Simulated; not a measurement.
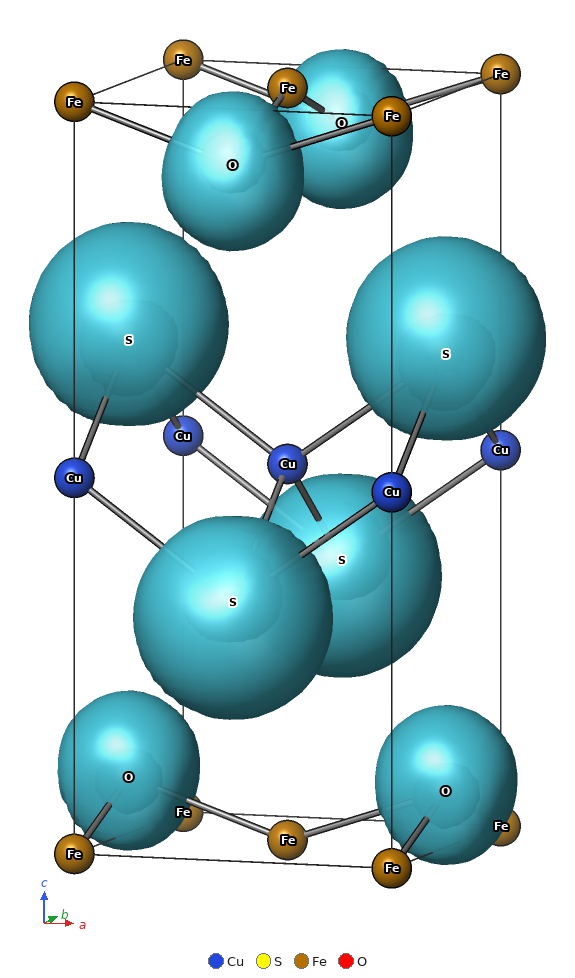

The picture shows: FeCuSO. Isosurface of the electron localisation function at 0.7 (cyan), seen slightly off an axis. Only the valence region is drawn (cores and ρ < 0.01 e/Å³ removed). Sticks mark near contacts.

Space group P4/nmm; computed pressure about 6 GPa in this cell; not the lowest SCF solution found, which lies 34 meV/atom lower; Hubbard U of 3.7 eV on Cu d and 4.36 eV on Fe d only; spin-polarised.

Method: DFT, PAW plane waves, PBE+U.

```
Cu S Fe O
1.0
     3.79131    0.00000    0.00000
     0.00000    3.79131    0.00000
     0.00000    0.00000    8.57582
Cu S Fe O
2 2 2 2
Direct
  0.00000 0.00000 0.50000
  0.50000 0.50000 0.50000
  0.50000 0.00000 0.34420
  0.00000 0.50000 0.65580
  0.50000 0.50000 0.00000
  0.00000 0.00000 0.00000
  0.50000 0.00000 0.92560
  0.00000 0.50000 0.07440
```

Where are the electrons localised?

At this value the surface marks out two regions wrapped around O (the valence shell of each) and two regions wrapped around S (the valence shell of each), counted in one cell of 8 atoms. Any copies at cell faces, edges or corners count once.

Values along some short contacts:
Fe–O (2.00 Å): the ELF peaks at about 0.80 in the valence shell of O, 0.6 Å from its nucleus, and is about 0.15 at the midpoint (no localised pair shows between them). Cu–S (2.32 Å): the ELF peaks at about 0.85 in the valence shell of S, 0.8 Å from its nucleus, and is about 0.40 at the midpoint.

The run behind this (8 atoms in its input) needed 4.4 min on one thread of Intel Xeon Platinum 8488C (Sapphire Rapids). Command: `dft run input.yaml --threads 1 --pin off --max-ram 2560MiB --backend cpu --events-out ev --progress --plain --runs-dir out`. The host was shared with other jobs. The program was a development build.
